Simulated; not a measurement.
## Collinear magnetic orders of YNi

Does YNi prefer parallel or opposed moments?

Calculated with an electronic-structure code; PBEsol; plane-wave spin-polarised DFT, collinear, default PAW files, self-consistent single point.

## (1) The structure

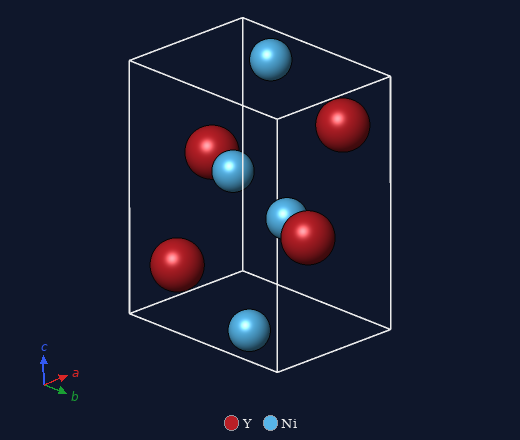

Start, viewed from a free direction; yttrium red, nickel blue.

As a file:

```
Y Ni
1.0
     4.11400    0.00000    0.00000
     0.00000    5.50100    0.00000
    -0.00623    0.00000    7.14000
Y Ni
4 4
Direct
  0.75100 0.86800 0.81900
  0.24900 0.36800 0.68100
  0.24900 0.13200 0.18100
  0.75100 0.63200 0.31900
  0.75500 0.37800 0.96300
  0.24500 0.87800 0.53700
  0.24500 0.62200 0.03700
  0.75500 0.12200 0.46300
```

## (2) Start 1: ferro ++++

A self-consistent run from these starting moments shows which magnetic state they lead to.

All moments start parallel, the simplest order.

The input, input.yaml:

```yaml
crystal:
  lattice:
    - [4.114, 0.0, 0.0]
    - [0.0, 5.501, 0.0]
    - [-0.0062308246, 0.0, 7.1399972813]
  atoms:
    - { symbol: "Y", position: [0.751, 0.868, 0.819] }
    - { symbol: "Y", position: [0.249, 0.368, 0.681] }
    - { symbol: "Y", position: [0.249, 0.132, 0.181] }
    - { symbol: "Y", position: [0.751, 0.632, 0.319] }
    - { symbol: Ni, position: [0.755, 0.378, 0.963], spin: 1.0 }
    - { symbol: Ni, position: [0.245, 0.878, 0.537], spin: 1.0 }
    - { symbol: Ni, position: [0.245, 0.622, 0.037], spin: 1.0 }
    - { symbol: Ni, position: [0.755, 0.122, 0.463], spin: 1.0 }
magnetization:
  spin_polarized: true
kpoints:
  mp_grid: { grid: [12, 8, 6] }
hamiltonian:
  xc: pbesol
scf:
  occupations: { method: fermi_dirac, width: 0.15 }
checkpoint:
  write: ground.run
  compress: false
  write_wavefunctions: false
  write_every: 100000
```

Run with:

```sh
dft run input.yaml --threads 4 --pin off --max-ram 8192MiB --backend cpu --events-out ev --progress --plain --runs-dir out
```

Numbers of over 12 decimals in the logs are rounded to 6 here.

The program printed:

```text
band count auto-derived: 74 (N_el = 116.0; filled up to band 58; 72 by the electrons, moments and atoms)
Engine: dft, x86_64-unknown-linux-gnu
Pseudopotentials: kind: paw
Pseudopotential: Y, paw, valence charge 11, recommended cutoff 420 eV (normal), Y.paw
Pseudopotential: Ni, paw, valence charge 18, recommended cutoff 420 eV (normal), Ni.paw
Functional definition: PBEsol
  exchange = pbesol_x
  correlation = pbesol_c
Crystal: 8 atoms, lattice volume = 161.586 Å³
Basis set: ecut = 420 eV, 3157 PW (Γ)
Bands: 74, of which v1, the nominal top of the filled ones, is band 58 counted from 1 (57 counted from 0)
Symmetry: 4 space group operations
Space group: P21/c (ITA 14), of the structure as read, at distance tolerance 5.4e-5 Å
Magnetic group: BNS 14.75 (UNI 82), of the structure as read, at distance tolerance 5.4e-5 Å
k-points: 190 of 576
Non-local potential: Y, projectors of the file, l = 0: 3, l = 1: 2, l = 2: 2, l = 3: 1
Non-local potential: Ni, projectors of the file, l = 0: 3, l = 1: 2, l = 2: 3, l = 3: 1
PAW form: soft (Blöchl's): semilocal exchange-correlation on the pseudo side does not see the compensation charge
PAW frozen core: Y, regenerated for the run's functional, and the local potential with it (the file was generated under x = pbe(κ = 0.804, μ = 0.219515), c = pbe(β = 0.066725))
PAW frozen core: Ni, regenerated for the run's functional, and the local potential with it (the file was generated under x = pbe(κ = 0.804, μ = 0.219515), c = pbe(β = 0.066725))
PAW one-centre angular grid: Y, 590 points (default); XC on 64 Gauss nodes
PAW one-centre angular grid: Ni, 590 points (default); XC on 64 Gauss nodes
Initial density: superposition of atomic densities (chi_scale 0.1, normalization cell)
Starting moments: Σ|m| = 4 μB on 4 of 8 sites
Initial wavefunctions: pseudopotential atomic-orbital guess
Functional: x = pbesol(κ = 0.804, μ = 0.123457), c = pbesol(β = 0.046)
iter 1 solved again at ethr=2.79e-3 eV; its pass at ethr=3.10e-3 eV (dr2=3.23e0 eV) is discarded
SCF iter   1: F=—  HF=-38398.786218 eV  |F-HF|=—  |Δ(HF+E_count)|=         —  Δρ=6.36e-2 (↑5.69e-2 ↓6.36e-2)  dr2=3.26e0  dr2_m=5.12e0  M=0.569 μB ∫|m|=0.904 μB  β_m=0.30  ethr=2.79e-3  ⟨swp⟩=1.0  Hψ=127645  notcnv=0
Mixer restart at iter 1: flushing history
preconditioner: auto → Kerker (q_TF=auto, 2.582 Å⁻¹)  [metal: Δε(μ)=0.002 eV  Ē_g=10.545 eV  σ=0.150 eV  W_gap=0.00  n_scr=42 (ndim 8)  ℏωp=25.5 eV  f_vac=0.000  D(μ)=6.92/eV (n_scr^D=56)]
spin=Collinear: Kerker preconditioning applied to the charge; magnetization (m = ρ↑ − ρ↓) channel mixes plain (no charge-response kernel on spin).
SCF iter   2: F=—  HF=-38400.321267 eV  |F-HF|=—  |Δ(HF+E_count)|=    1.54e0  Δρ=6.10e-2 (↑3.49e-2 ↓6.10e-2)  dr2=4.35e0  dr2_m=3.21e0  M=0.334 μB ∫|m|=0.624 μB  β_m=0.65  ethr=2.79e-3  ⟨swp⟩=1.5  Hψ=30070  notcnv=0
SCF iter   3: F=—  HF=-38404.642026 eV  |F-HF|=—  |Δ(HF+E_count)|=    4.32e0  Δρ=3.30e-2 (↑3.30e-2 ↓1.10e-2)  dr2=1.38e0  dr2_m=3.16e-1  M=0.050 μB ∫|m|=0.245 μB  β_m=0.68  ethr=2.79e-3  ⟨swp⟩=3.3  Hψ=55364  notcnv=0  defer=118
SCF iter   4: F=—  HF=-38403.789704 eV  |F-HF|=—  |Δ(HF+E_count)|=   8.52e-1  Δρ=1.55e-2 (↑1.55e-2 ↓7.82e-3)  dr2=1.15e0  dr2_m=2.44e-2  M=-0.050 μB ∫|m|=0.050 μB  β_m=0.65  ethr=1.19e-3  ⟨swp⟩=2.9  Hψ=61343  notcnv=0  defer=157
SCF iter   5: F=—  HF=-38403.665479 eV  |F-HF|=—  |Δ(HF+E_count)|=   1.24e-1  Δρ=2.63e-3 (↑2.63e-3 ↓1.97e-3)  dr2=4.40e-2  dr2_m=4.50e-4  M=-0.016 μB ∫|m|=0.050 μB  β_m=0.82  ethr=9.88e-4  ⟨swp⟩=2.0  Hψ=31479  notcnv=0  defer=157
SCF iter   6: F=—  HF=-38403.683318 eV  |F-HF|=—  |Δ(HF+E_count)|=   1.78e-2  Δρ=4.34e-3 (↑2.86e-3 ↓4.34e-3)  dr2=5.35e-2  dr2_m=9.35e-4  M=-0.013 μB ∫|m|=0.013 μB  β_m=0.82  ethr=3.79e-5  ⟨swp⟩=1.9  Hψ=35194  notcnv=0  defer=94
SCF iter   7: F=—  HF=-38403.696281 eV  |F-HF|=—  |Δ(HF+E_count)|=   1.30e-2  Δρ=1.08e-3 (↑3.56e-4 ↓1.08e-3)  dr2=1.70e-3  dr2_m=2.68e-4  M=-0.004 μB ∫|m|=0.005 μB  β_m=0.89  ethr=3.79e-5  ⟨swp⟩=2.0  Hψ=37127  notcnv=0  defer=90
SCF iter   8: F=—  HF=-38403.697305 eV  |F-HF|=—  |Δ(HF+E_count)|=   1.02e-3  Δρ=3.54e-4 (↑3.54e-4 ↓1.68e-4)  dr2=5.63e-4  dr2_m=1.43e-5  M=-0.001 μB ∫|m|=0.003 μB  β_m=0.95  ethr=1.46e-6  ⟨swp⟩=2.0  Hψ=38468  notcnv=0  defer=80
SCF iter   9: F=—  HF=-38403.697232 eV  |F-HF|=—  |Δ(HF+E_count)|=   7.26e-5  Δρ=8.99e-5 (↑8.99e-5 ↓3.03e-5)  dr2=2.19e-5  dr2_m=3.57e-6  M=-0.000 μB ∫|m|=0.001 μB  β_m=0.97  ethr=4.86e-7  ⟨swp⟩=1.0  Hψ=28120  notcnv=0  defer=80
SCF iter  10: F=—  HF=-38403.697229 eV  |F-HF|=—  |Δ(HF+E_count)|=   2.98e-6  Δρ=4.09e-5 (↑1.44e-5 ↓4.09e-5)  dr2=3.25e-6  dr2_m=3.13e-7  M=-0.000 μB ∫|m|=0.000 μB  β_m=0.99  ethr=1.89e-8  ⟨swp⟩=2.2  Hψ=39778  notcnv=0  defer=80
SCF iter  11: F=—  HF=-38403.697230 eV  |F-HF|=—  |Δ(HF+E_count)|=   4.01e-7  Δρ=6.33e-6 (↑6.33e-6 ↓5.61e-6)  dr2=1.26e-7  dr2_m=3.88e-8  M=0.000 μB ∫|m|=0.000 μB  β_m=0.98  ethr=2.80e-9  ⟨swp⟩=2.0  Hψ=36744  notcnv=0  defer=80
SCF iter  12: F=—  HF=-38403.697230 eV  |F-HF|=—  |Δ(HF+E_count)|=   1.06e-8  Δρ=1.91e-6 (↑1.89e-6 ↓1.91e-6)  dr2=1.19e-8  dr2_m=4.10e-9  M=0.000 μB ∫|m|=0.000 μB  β_m=0.94  ethr=1.09e-10  ⟨swp⟩=2.4  Hψ=45956  notcnv=0  defer=80
SCF iter  13: F=—  HF=-38403.697230 eV  |F-HF|=—  |Δ(HF+E_count)|=   1.01e-9  Δρ=1.06e-6 (↑1.06e-6 ↓5.97e-7)  dr2=3.97e-9  dr2_m=8.67e-11  M=0.000 μB ∫|m|=0.000 μB  β_m=0.76  ethr=1.03e-11  ⟨swp⟩=2.0  Hψ=40999  notcnv=0  defer=80
SCF iter  14: F=-38403.697230 eV  HF=-38403.697230 eV  |F-HF|=2.34e-9  |Δ(HF+E_count)|=  3.78e-10  Δρ=6.77e-7 (↑6.70e-7 ↓6.77e-7)  dr2=2.59e-9  dr2_m=9.95e-14  M=-0.000 μB ∫|m|=0.000 μB  ethr=3.42e-12  ⟨swp⟩=1.8  Hψ=66331  notcnv=0
SCF 1 converged in 14 iterations: F = -38403.697230 eV  dr2 = 2.59e-9
  greatest PAW one-centre occupation: 1.001 electrons in one spin orbital (limit 2), on the Ni atom at site 6 (counted from 0), in its partial waves of l = 1
WARN: the starting moments were not kept: the SCF closed with an absolute magnetisation of 8.0e-7 μB, where they sum to 4 μB in size (4 sites). That is at most 0.1 of that sum. Measured as dr2_m measures the in/out step, that magnetisation stands 1.3e-14 eV from none, at or under the dr2_threshold of 1.0e-7 eV: it is no larger than a step whose dr2_m would equal this threshold. The system may hold no moment; this SCF [...]
SCF converged after 14 iterations
Magnetization: -0.0000 μB (58.0000 up, 58.0000 down)
Absolute magnetization: 0.0000 μB (∫|ρ↑−ρ↓|, with the PAW one-centre terms)
Spin contamination: 0.0000 ħ² per cell (⟨S²⟩ above its minimum at these occupations)
Per-site moments (μB) at R_I (Å): [(9.753320980462301e-9, 1.180830), (9.753321079151984e-9, 1.180830), (9.753320983520758e-9, 1.180830), (9.753321023712045e-9, 1.180830), (-4.499423861977225e-8, 1.022352), (-4.499423877676293e-8, 1.022352), (-4.4994238751005744e-8, 1.022352), (-4.4994238834164296e-8, 1.022352)]
Free energy (F): -38403.697230 eV
Harris-Foulkes:  -38403.697230 eV  (|F-HF|=2.34e-9)
Internal energy: -38403.247433 eV  (E = F + TS)
E sigma→0 (E₀):  -38403.472331 eV
Entropy (-TS):   -0.449797 eV (-56.225 meV/atom)
Fermi energy:    12.408542 eV
--- Per-component energies (eV) ---
  E_band       = -1868.401394
  E_kinetic    = 2360.436461
  E_local      = -21193.429675  (includes V_loc(G=0)·N_el)
  E_nonlocal   = 2760.183236
  E_hartree    = 8883.731823
  E_xc         = -1024.515817
  E_vxc        = -1229.600861  (∫ρ·V_xc dr)
  E_paw        = -17484.170206  (= ΣΔE_a)
  E_vpaw       = -2333.465184  (= ΣTr[D̂ρ^β])
  E_aug_tail   = 0.002058  (compensation charges beyond the density's cutoff)
  E_ewald      = -12706.869560
  E_core_change = 1.384246  (= ΣΔE_core)
  E_smearing   = -0.449797  (= −TS)
  E_closure    = -0.000000  (closes the sum)
  Σ components = -38403.697230   (vs F -38403.697230, Δ=0.00e0)
```

Wall time 58 s (4 threads of Intel Xeon 6975P-C (Granite Rapids), shared host); peak memory 2.8 GiB.

The site moment vanishes on all atoms.

The run ends non-magnetic by the rule used here (no moment over 0.15 μB; the largest is 0.000).

## (3) Run 2 (antiferro ++−−)

Opposed moments come next; the k mesh has the same density, so that energies compare.

Changes to input.yaml since step 2:

```diff
@@ -12,4 +12,4 @@
     - { symbol: Ni, position: [0.245, 0.878, 0.537], spin: 1.0 }
-    - { symbol: Ni, position: [0.245, 0.622, 0.037], spin: 1.0 }
-    - { symbol: Ni, position: [0.755, 0.122, 0.463], spin: 1.0 }
+    - { symbol: Ni, position: [0.245, 0.622, 0.037], spin: -1.0 }
+    - { symbol: Ni, position: [0.755, 0.122, 0.463], spin: -1.0 }
 magnetization:
```

The program printed:

```text
[...]
Crystal: 8 atoms, lattice volume = 161.586 Å³
Basis set: ecut = 420 eV, 3157 PW (Γ)
Bands: 74, of which v1, the nominal top of the filled ones, is band 58 counted from 1 (57 counted from 0)
Symmetry: 2 space group operations
[...]
k-points: 190 of 576 (time reversal used)
[...]
Starting moments: Σ|m| = 4 μB on 4 of 8 sites
Starting magnetic order: antiferromagnet; an inversion exchanges its spin sublattices: spin-degenerate at every k-point
[...]
SCF iter  14: F=-38403.697230 eV  HF=-38403.697230 eV  |F-HF|=7.90e-8  |Δ(HF+E_count)|=   1.16e-8  Δρ=3.84e-6 (↑3.84e-6 ↓3.84e-6)  dr2=8.49e-8  dr2_m=2.22e-13  M=-0.000 μB ∫|m|=0.000 μB  ethr=4.02e-11  ⟨swp⟩=1.5  Hψ=58299  notcnv=0
SCF 1 converged in 14 iterations: F = -38403.697230 eV  dr2 = 8.49e-8
[...]
the search or the solves at the SCF's close seem to have found levels that the self-consistency loop had missed (the run counts 2). By its estimate they hold under 1e-12 electrons; where the run keeps them, the occupations were computed again with them
[...]
SCF converged after 14 iterations
Magnetization: -0.0000 μB (58.0000 up, 58.0000 down)
Absolute magnetization: 0.0000 μB (∫|ρ↑−ρ↓|, with the PAW one-centre terms)
[...]
Per-site moments (μB) at R_I (Å): [(5.641200110891678e-8, 1.180830), (5.641200101946159e-8, 1.180830), (-6.172720217163362e-8, 1.180830), (-6.172720231341756e-8, 1.180830), (-1.9371446564224283e-7, 1.022352), (-1.937144656855622e-7, 1.022352), (2.0078831534402951e-7, 1.022352), (2.0078831540688727e-7, 1.022352)]
Free energy (F): -38403.697230 eV
[...]
Internal energy: -38403.247443 eV  (E = F + TS)
E sigma→0 (E₀):  -38403.472336 eV
Entropy (-TS):   -0.449787 eV (-56.223 meV/atom)
Fermi energy:    12.408526 eV
[...]
--- Band table (eV; the first three rows and the last of 380) ---
  k-point 0 ↑: bands = [... 54 lower, 11.3295, 11.3819, 11.8736, 12.0399, 12.4478, 12.5189, 13.4497, 13.8454, ... 12 higher]
  k-point 1 ↑: bands = [... 54 lower, 11.3272, 11.3948, 11.8452, 12.3552, 12.5321, 12.6552, 13.4026, 13.8098, ... 12 higher]
  k-point 2 ↑: bands = [... 54 lower, 11.3755, 11.4130, 12.1054, 12.6751, 12.8713, 13.0356, 13.3021, 13.6904, ... 12 higher]
  k-point 189 ↓: bands = [... 54 lower, 11.3104, 11.3104, 12.0613, 12.0613, 12.0744, 12.0744, 13.6954, 13.6954, ... 12 higher]
```

Elapsed: 4.6 min, on 4 threads; peak memory 4.2 GiB.

The site moment vanishes on all atoms.

The run ends non-magnetic by the rule used here (no moment over 0.15 μB; the largest is 0.000).

## (4) Outcome

```json
{"lowest state found": "non-magnetic", "starts that kept a moment": "0 of 2"}
```

In words: None of the 2 starts keeps a moment, so these runs find no magnetism at this level; orders in larger cells may still exist. The runs' energies spread over under 0.001 meV an atom.

Caveats: Only free energies at a smearing of 0.15 eV are compared; with states at the Fermi level the differences shift at zero width. Only 1 distinct collinear end states were compared; further patterns, canted and longer-period orders are not in the ranking. The cell is a database entry; whether it is the phase that this substance takes at low temperature was not checked, so the results belong to this structure alone.

[Logs and program files are shortened in this print: banners, set-up blocks, solver, clock and traceback lines can be left out without a mark of their own.]

[Logs are printed without paths, hosts, clocks, repeated set-up lines and the standing remarks that a program may print on its own settings, such as how far it seeks lower states.]

[Hosts, paths, dates, database ids (printed as entryN), source tags and the programs' standing remarks are cut or masked in the printed files.]

[Where a cell is said to come from a database of computed structures, the database is the Materials Project.]
